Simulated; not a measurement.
## Run report: C$_{3}$H$_{9}$FHf, molecular dynamics (part 1 of 3)

C$_{3}$H$_{9}$FHf, computed with RKS BLYP/def2-SVP.

The geometry comes from this level: PBE0-D4/def2-TZVP. Figures and captions count atoms from 1; the log counts them from 0 in places.

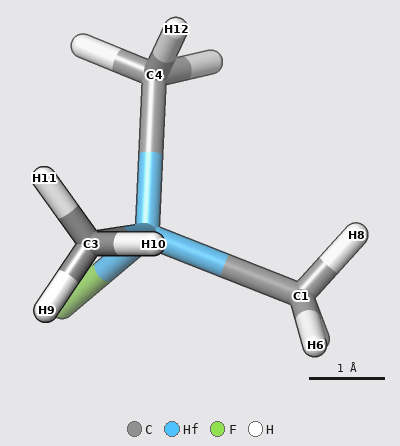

The starting structure (stick view, seen at a tilt; atoms are numbered from 1 in the order of the input). Sticks mark near contacts.

**Summary**

```tsv
quantity	value
outcome	finished
mean temperature over the second half	559 K
trajectory	50 steps, 50 fs
ensemble	nvt_nose_hoover
temperature in the input	1000 K
time step	1 fs
potential energy (last step)	−7275.5896 eV
SCF solution under orbital rotations (last step)	stable
largest force (length of the vector) (last step)	2.375 eV/Å
dipole moment (last step)	1.48 D
hardware	4 threads of AMD EPYC, 15 GiB of memory available, shared host
wall time	49 s (CPU time 2.9 min)
peak memory	0.62 GiB
```

**Remarks**

So short a trajectory is not equilibrated. The temperature stays far from the 1000 K of the thermostat over the second half: the run isn't equilibrated.

**Input**
```yaml
crystal:
  periodic: [false, false, false]
  atoms:
    - {symbol: C, position_ang: [-1.665917, 1.230230, -0.179023]}
    - {symbol: Hf, position_ang: [0.375193, 0.388455, -0.343760]}
    - {symbol: C, position_ang: [1.186597, 0.118616, 1.698598]}
    - {symbol: C, position_ang: [0.214618, -1.613435, -1.276627]}
    - {symbol: F, position_ang: [1.501857, 1.525933, -1.377735]}
    - {symbol: H, position_ang: [-1.811041, 1.726990, 0.788970]}
    - {symbol: H, position_ang: [-1.896889, 1.964079, -0.959079]}
    - {symbol: H, position_ang: [-2.417605, 0.432783, -0.247920]}
    - {symbol: H, position_ang: [1.813170, 0.953901, 2.030713]}
    - {symbol: H, position_ang: [0.374454, 0.008445, 2.429034]}
    - {symbol: H, position_ang: [1.798809, -0.790696, 1.757773]}
    - {symbol: H, position_ang: [-0.062014, -2.365215, -0.525655]}
    - {symbol: H, position_ang: [1.149083, -1.946982, -1.741956]}
    - {symbol: H, position_ang: [-0.560315, -1.633112, -2.053344]}
basis:
  gaussian: {orbitals: def2-SVP}
hamiltonian: {xc: {name: BLYP}}
md: {timestep: 1 fs, n_steps: 50, ensemble: nvt_nose_hoover, temperature: 1000, initial_velocities: maxwell_boltzmann, seed: 371}
```

Launched with:
```bash
dft run in.yaml --threads 4 --pin off --events-out ev --progress --plain --max-ram 11315MiB
```

**Output**
```
Functional definition: BLYP
  name "BLYP"
  cite "Becke, Phys. Rev. A 38, 3098 (1988) doi:10.1103/PhysRevA.38.3098"
  cite "Lee, Yang & Parr, Phys. Rev. B 37, 785 (1988) doi:10.1103/PhysRevB.37.785"
  parameter beta = 0.0042
  parameter a = 0.04918
  parameter b = 0.132
  parameter c = 0.2533
  parameter d = 0.349
  exchange = b88_x(beta = beta)
  correlation = lyp_c(a = a, b = b, c = c, d = d)
1458 factors; their error is unknown
mean field evaluation 1: about -7248.6847 eV, gradient 1.1e2 eV
mean field evaluation 2: about -7165.8920 eV, gradient 2.0e2 eV
mean field evaluation 4: about -7275.1018 eV, gradient 2.4e1 eV
mean field evaluation 8: about -7276.1756 eV, gradient 9.2e-2 eV
mean field evaluation 16: about -7276.0844 eV, gradient 7.5e-5 eV
mean field -7276.08442185 eV, -267.3911705960 hartree, gradient 2.0e-5 eV, S^2 0.000000; 0 other end points of the search recorded, 0 dependent functions left out
the calculation of the forces begins
reference -7276.08488153 eV, -267.3911874889 hartree; 24, 24 occupied and 109, 109 virtual orbitals, 1458 factors
md step     0: t =     0.00 fs  T =  1000.0 K  F+E_penalty+E_count = -7276.08442185 eV  E_kin = 1.551120 eV  conserved = -7274.53330187 eV  (29 SCF iters)
these checks for a lower state are left out or cut short: starts, cluster_reference, orbital_swaps, neighbouring_geometries, increment
1458 factors; their error is unknown
mean field -7275.84463806 eV, -267.3823587042 hartree, gradient 9.1e-6 eV, S^2 0.000000; 0 other end points of the search recorded, 0 dependent functions left out
the calculation of the forces begins
reference -7275.84509892 eV, -267.3823756405 hartree; 24, 24 occupied and 109, 109 virtual orbitals, 1458 factors
md step     1: t =     1.00 fs  T =   857.8 K  F+E_penalty+E_count = -7275.84463806 eV  E_kin = 1.330538 eV  conserved = -7274.51410525 eV  (31 SCF iters)
[... from here on the SCF iterations and repeated set-up lines of each step are left out, up to the last step ...]
md step     2: t =     2.00 fs  T =   646.2 K  F+E_penalty+E_count = -7275.48365869 eV  E_kin = 1.002310 eV  conserved = -7274.48139032 eV  (31 SCF iters)
md step     3: t =     3.00 fs  T =   616.2 K  F+E_penalty+E_count = -7275.44838631 eV  E_kin = 0.955806 eV  conserved = -7274.49271952 eV  (32 SCF iters)
md step     4: t =     4.00 fs  T =   703.0 K  F+E_penalty+E_count = -7275.60485963 eV  E_kin = 1.090469 eV  conserved = -7274.51470950 eV  (32 SCF iters)
md step     5: t =     5.00 fs  T =   716.1 K  F+E_penalty+E_count = -7275.62319749 eV  E_kin = 1.110688 eV  conserved = -7274.51308733 eV  (32 SCF iters)
md step     6: t =     6.00 fs  T =   628.4 K  F+E_penalty+E_count = -7275.47852895 eV  E_kin = 0.974648 eV  conserved = -7274.50476471 eV  (32 SCF iters)
md step     7: t =     7.00 fs  T =   508.9 K  F+E_penalty+E_count = -7275.28622083 eV  E_kin = 0.789360 eV  conserved = -7274.49806914 eV  (32 SCF iters)
md step     8: t =     8.00 fs  T =   439.9 K  F+E_penalty+E_count = -7275.16904544 eV  E_kin = 0.682390 eV  conserved = -7274.48820538 eV  (32 SCF iters)
md step     9: t =     9.00 fs  T =   512.4 K  F+E_penalty+E_count = -7275.27941129 eV  E_kin = 0.794752 eV  conserved = -7274.48663637 eV  (32 SCF iters)
md step    10: t =    10.00 fs  T =   718.1 K  F+E_penalty+E_count = -7275.62055660 eV  E_kin = 1.113798 eV  conserved = -7274.50937863 eV  (32 SCF iters)
md step    11: t =    11.00 fs  T =   861.1 K  F+E_penalty+E_count = -7275.86402380 eV  E_kin = 1.335664 eV  conserved = -7274.53187523 eV  (32 SCF iters)
md step    12: t =    12.00 fs  T =   767.5 K  F+E_penalty+E_count = -7275.70531001 eV  E_kin = 1.190417 eV  conserved = -7274.51937226 eV  (32 SCF iters)
md step    13: t =    13.00 fs  T =   561.1 K  F+E_penalty+E_count = -7275.34915424 eV  E_kin = 0.870313 eV  conserved = -7274.48415705 eV  (32 SCF iters)
md step    14: t =    14.00 fs  T =   512.3 K  F+E_penalty+E_count = -7275.27764206 eV  E_kin = 0.794564 eV  conserved = -7274.48914153 eV  (32 SCF iters)
md step    15: t =    15.00 fs  T =   601.1 K  F+E_penalty+E_count = -7275.44024431 eV  E_kin = 0.932311 eV  conserved = -7274.51485670 eV  (32 SCF iters)
md step    16: t =    16.00 fs  T =   619.0 K  F+E_penalty+E_count = -7275.46780920 eV  E_kin = 0.960137 eV  conserved = -7274.51561623 eV  (32 SCF iters)
md step    17: t =    17.00 fs  T =   515.7 K  F+E_penalty+E_count = -7275.29625262 eV  E_kin = 0.799863 eV  conserved = -7274.50535057 eV  (32 SCF iters)
md step    18: t =    18.00 fs  T =   367.5 K  F+E_penalty+E_count = -7275.05807731 eV  E_kin = 0.570033 eV  conserved = -7274.49786458 eV  (54 SCF iters)
md step    19: t =    19.00 fs  T =   259.2 K  F+E_penalty+E_count = -7274.88138584 eV  E_kin = 0.402119 eV  conserved = -7274.48975863 eV  (33 SCF iters)
md step    20: t =    20.00 fs  T =   274.7 K  F+E_penalty+E_count = -7274.89971348 eV  E_kin = 0.426084 eV  conserved = -7274.48475619 eV  (34 SCF iters)
md step    21: t =    21.00 fs  T =   442.7 K  F+E_penalty+E_count = -7275.17342409 eV  E_kin = 0.686754 eV  conserved = -7274.49873488 eV  (32 SCF iters)
md step    22: t =    22.00 fs  T =   633.6 K  F+E_penalty+E_count = -7275.49219609 eV  E_kin = 0.982840 eV  conserved = -7274.52292121 eV  (32 SCF iters)
md step    23: t =    23.00 fs  T =   649.2 K  F+E_penalty+E_count = -7275.51802235 eV  E_kin = 1.006989 eV  conserved = -7274.52646394 eV  (32 SCF iters)
md step    24: t =    24.00 fs  T =   489.3 K  F+E_penalty+E_count = -7275.23710068 eV  E_kin = 0.758937 eV  conserved = -7274.49531549 eV  (32 SCF iters)
md step    25: t =    25.00 fs  T =   408.5 K  F+E_penalty+E_count = -7275.09577507 eV  E_kin = 0.633637 eV  conserved = -7274.48072040 eV  (32 SCF iters)
md step    26: t =    26.00 fs  T =   518.6 K  F+E_penalty+E_count = -7275.29205633 eV  E_kin = 0.804432 eV  conserved = -7274.50777364 eV  (32 SCF iters)
md step    27: t =    27.00 fs  T =   622.4 K  F+E_penalty+E_count = -7275.46325359 eV  E_kin = 0.965481 eV  conserved = -7274.51993938 eV  (32 SCF iters)
md step    28: t =    28.00 fs  T =   581.8 K  F+E_penalty+E_count = -7275.38920961 eV  E_kin = 0.902414 eV  conserved = -7274.51116747 eV  (32 SCF iters)
md step    29: t =    29.00 fs  T =   443.9 K  F+E_penalty+E_count = -7275.16330749 eV  E_kin = 0.688529 eV  conserved = -7274.50110039 eV  (32 SCF iters)
md step    30: t =    30.00 fs  T =   310.0 K  F+E_penalty+E_count = -7274.94443684 eV  E_kin = 0.480786 eV  conserved = -7274.49147243 eV  (32 SCF iters)
md step    31: t =    31.00 fs  T =   284.2 K  F+E_penalty+E_count = -7274.89506455 eV  E_kin = 0.440871 eV  conserved = -7274.48326505 eV  (32 SCF iters)
md step    32: t =    32.00 fs  T =   430.9 K  F+E_penalty+E_count = -7275.12984598 eV  E_kin = 0.668337 eV  conserved = -7274.49216971 eV  (32 SCF iters)
md step    33: t =    33.00 fs  T =   658.9 K  F+E_penalty+E_count = -7275.50678004 eV  E_kin = 1.021996 eV  conserved = -7274.51796689 eV  (32 SCF iters)
md step    34: t =    34.00 fs  T =   747.4 K  F+E_penalty+E_count = -7275.65517050 eV  E_kin = 1.159328 eV  conserved = -7274.53236205 eV  (32 SCF iters)
md step    35: t =    35.00 fs  T =   604.5 K  F+E_penalty+E_count = -7275.40450525 eV  E_kin = 0.937610 eV  conserved = -7274.50668850 eV  (32 SCF iters)
md step    36: t =    36.00 fs  T =   464.8 K  F+E_penalty+E_count = -7275.15303355 eV  E_kin = 0.720899 eV  conserved = -7274.47458767 eV  (32 SCF iters)
md step    37: t =    37.00 fs  T =   564.9 K  F+E_penalty+E_count = -7275.33022799 eV  E_kin = 0.876263 eV  conserved = -7274.49907220 eV  (31 SCF iters)
md step    38: t =    38.00 fs  T =   738.9 K  F+E_penalty+E_count = -7275.62133973 eV  E_kin = 1.146126 eV  conserved = -7274.52377685 eV  (31 SCF iters)
md step    39: t =    39.00 fs  T =   752.7 K  F+E_penalty+E_count = -7275.63231543 eV  E_kin = 1.167505 eV  conserved = -7274.51740025 eV  (31 SCF iters)
md step    40: t =    40.00 fs  T =   611.5 K  F+E_penalty+E_count = -7275.39572127 eV  E_kin = 0.948472 eV  conserved = -7274.50358677 eV  (31 SCF iters)
md step    41: t =    41.00 fs  T =   437.6 K  F+E_penalty+E_count = -7275.11049558 eV  E_kin = 0.678730 eV  conserved = -7274.49105455 eV  (31 SCF iters)
md step    42: t =    42.00 fs  T =   358.9 K  F+E_penalty+E_count = -7274.97746113 eV  E_kin = 0.556750 eV  conserved = -7274.48231597 eV  (32 SCF iters)
md step    43: t =    43.00 fs  T =   450.4 K  F+E_penalty+E_count = -7275.12335655 eV  E_kin = 0.698689 eV  conserved = -7274.48871437 eV  (32 SCF iters)
md step    44: t =    44.00 fs  T =   649.8 K  F+E_penalty+E_count = -7275.44875519 eV  E_kin = 1.007907 eV  conserved = -7274.50831517 eV  (31 SCF iters)
md step    45: t =    45.00 fs  T =   779.6 K  F+E_penalty+E_count = -7275.66240888 eV  E_kin = 1.209272 eV  conserved = -7274.52513627 eV  (30 SCF iters)
md step    46: t =    46.00 fs  T =   704.5 K  F+E_penalty+E_count = -7275.53474004 eV  E_kin = 1.092701 eV  conserved = -7274.51881048 eV  (30 SCF iters)
md step    47: t =    47.00 fs  T =   518.7 K  F+E_penalty+E_count = -7275.20833546 eV  E_kin = 0.804505 eV  conserved = -7274.48460192 eV  (31 SCF iters)
md step    48: t =    48.00 fs  T =   496.6 K  F+E_penalty+E_count = -7275.16785355 eV  E_kin = 0.770271 eV  conserved = -7274.48175716 eV  (31 SCF iters)
md step    49: t =    49.00 fs  T =   660.1 K  F+E_penalty+E_count = -7275.45096190 eV  E_kin = 1.023927 eV  conserved = -7274.51518499 eV  (31 SCF iters)
these checks for a lower state are left out or cut short: starts, cluster_reference, orbital_swaps, neighbouring_geometries, increment
1458 factors; their error is unknown
mean field -7275.58908544 eV, -267.3729673186 hartree, gradient 1.1e-5 eV, S^2 0.000000; 0 other end points of the search recorded, 0 dependent functions left out
the calculation of the forces begins
reference -7275.58955591 eV, -267.3729846081 hartree; 24, 24 occupied and 109, 109 virtual orbitals, 1458 factors
1458 factors; their error is unknown
mean field evaluation 416: about -7275.5891 eV, gradient 1.0e-1 eV
mean field -7275.58908544 eV, -267.3729673186 hartree, gradient 8.1e-6 eV, S^2 0.000000; 1 other end points of the search recorded, 0 dependent functions left out
the calculation of the forces begins
reference -7275.58955591 eV, -267.3729846081 hartree; 24, 24 occupied and 109, 109 virtual orbitals, 1458 factors
md step    50: t =    50.00 fs  T =   746.9 K  F+E_penalty+E_count = -7275.58908544 eV  E_kin = 1.158459 eV  conserved = -7274.52369804 eV  (53 SCF iters)
```

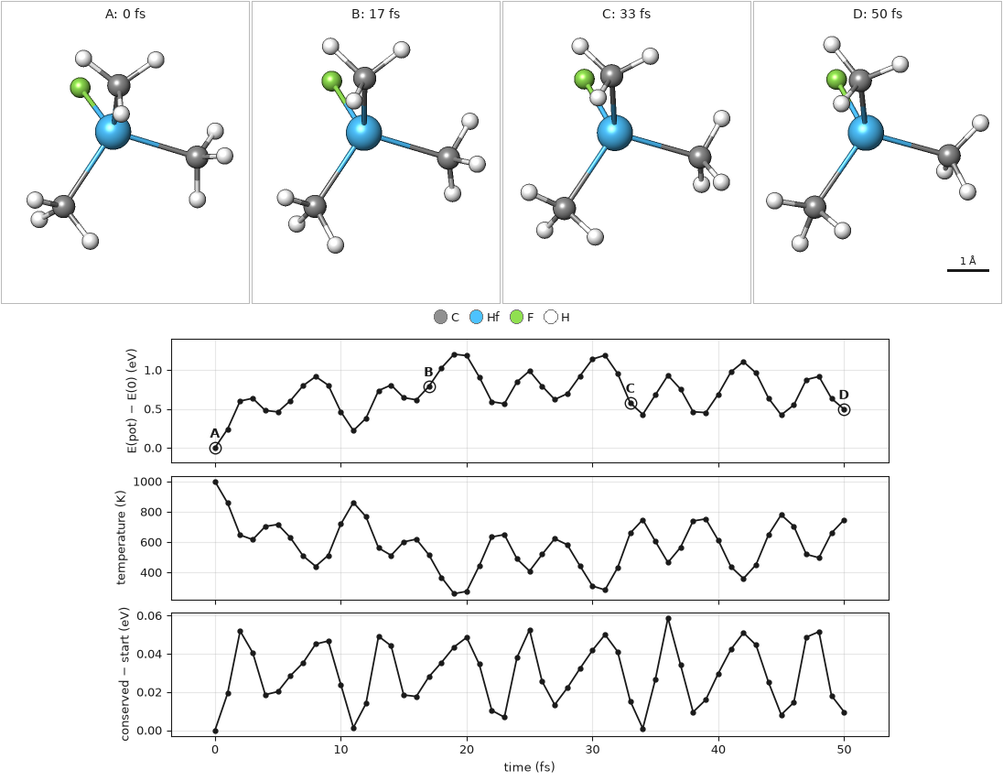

Frames of the molecular dynamics (ball-and-stick, seen at a tilt) above the curves, on which the letters mark them. The trajectory kept here has 51 frames over 50 fs. The temperature starts at 1000 K, ranges from 259 to 1000 K and averages 559 K over the second half. The potential energy ends 0.495 eV above its first value. The conserved quantity stays within 0.059 eV. After an unweighted best fit of the last frame on the first, the root-mean-square displacement is 0.59 Å, and H8 has moved furthest (1.10 Å).

```
Total energy: -7275.58955591 eV, -267.3729846081 hartree
Atom 0 at    -1.626831     1.413887    -0.220696 Å, force    -0.159180     0.342050     0.216655 eV/Å
Atom 1 at     0.355004     0.394581    -0.317570 Å, force    -0.022928     0.427026     1.194118 eV/Å
Atom 2 at     1.189504    -0.019505     1.732180 Å, force     1.583308    -0.428638     1.717666 eV/Å
Atom 3 at     0.495206    -1.453608    -1.375753 Å, force    -0.207139    -2.268870    -0.620950 eV/Å
Atom 4 at     1.424318     1.312216    -1.556282 Å, force     0.849666     1.113648    -0.635504 eV/Å
Atom 5 at    -1.454591     2.477534     0.065937 Å, force     0.279647     0.138653    -0.025719 eV/Å
Atom 6 at    -2.222618     1.492771    -1.148184 Å, force    -0.182458    -0.218547    -0.193547 eV/Å
Atom 7 at    -2.285477     1.066298     0.599964 Å, force    -0.225053    -0.327628     0.021310 eV/Å
Atom 8 at     1.466131     0.687590     2.602642 Å, force    -0.268405    -0.131057    -1.184879 eV/Å
Atom 9 at     0.341689    -0.556078     2.226104 Å, force    -0.216437    -0.310669    -0.135726 eV/Å
Atom 10 at     2.088218    -0.778740     1.822684 Å, force    -1.254195     0.872700    -0.486037 eV/Å
Atom 11 at     0.731711    -2.308766    -0.660082 Å, force    -0.009359     0.523274    -0.320491 eV/Å
Atom 12 at     1.352158    -1.412018    -2.121030 Å, force    -0.642275    -0.035295     0.418452 eV/Å
Atom 13 at    -0.437139    -1.822115    -1.904225 Å, force     0.474808     0.303353     0.034655 eV/Å
Dipole moment:    -0.188566    -0.169393     0.174114 e Å
```

**Trajectory as extended XYZ (Å, eV, eV/Å), 33 of the 51 frames kept, from step=0 to step=50**
```
14
Properties=species:S:1:pos:R:3:forces:R:3 step=0 time_fs=0.0 energy=-7276.08442 temperature=1000.0
C    -1.6659    1.2302   -0.1790    0.2423  -0.1052  -0.0014
Hf    0.3752    0.3885   -0.3438   -0.1976  -0.1886   0.1822
C     1.1866    0.1186    1.6986   -0.1050   0.0149  -0.2413
C     0.2146   -1.6134   -1.2766    0.0021   0.2363   0.1133
F     1.5019    1.5259   -1.3777    0.4506   0.4482  -0.4141
H    -1.8110    1.7270    0.7890   -0.0717   0.2518   0.4779
H    -1.8969    1.9641   -0.9591   -0.1184   0.3656  -0.3979
H    -2.4176    0.4328   -0.2479   -0.3743  -0.3991  -0.0364
H     1.8132    0.9539    2.0307    0.3113   0.4238   0.1686
H     0.3745    0.0084    2.4290   -0.4065  -0.0522   0.3638
H     1.7988   -0.7907    1.7578    0.3097  -0.4463   0.0288
H    -0.0620   -2.3652   -0.5257   -0.1356  -0.3750   0.3760
H     1.1491   -1.9470   -1.7420    0.4733  -0.1667  -0.2294
H    -0.5603   -1.6331   -2.0533   -0.3802  -0.0076  -0.3900
14
Properties=species:S:1:pos:R:3:forces:R:3 step=2 time_fs=2.0 energy=-7275.48366 temperature=646.2
C    -1.6734    1.2379   -0.1800    2.3822   2.3569  -0.2191
Hf    0.3742    0.3912   -0.3400   -0.0701  -0.3885  -0.1258
C     1.1674    0.1001    1.7098    4.4483   1.5718  -2.1215
C     0.2243   -1.6421   -1.2940    2.2351   1.9090  -2.0227
F     1.5030    1.5194   -1.3952    0.3276   0.3346  -0.2712
H    -1.8244    1.7679    0.7645    0.0422   0.4392   0.5963
H    -1.8642    1.9722   -0.9940   -0.1819  -0.1596  -0.0360
H    -2.3579    0.4768   -0.1740   -2.5019  -2.5909  -0.3194
H     1.8817    0.9933    2.0294   -1.2996  -1.1775  -0.3925
H     0.3788    0.0301    2.3580   -2.4115  -0.5428   2.5314
H     1.8906   -0.7684    1.6900   -0.6879   0.0851   0.2845
H    -0.0262   -2.3798   -0.6205   -0.5889  -2.3460   2.3150
H     1.2444   -1.9496   -1.7857   -1.4325   0.3990   0.5114
H    -0.5765   -1.6823   -2.0378   -0.2611   0.1097  -0.7303
```
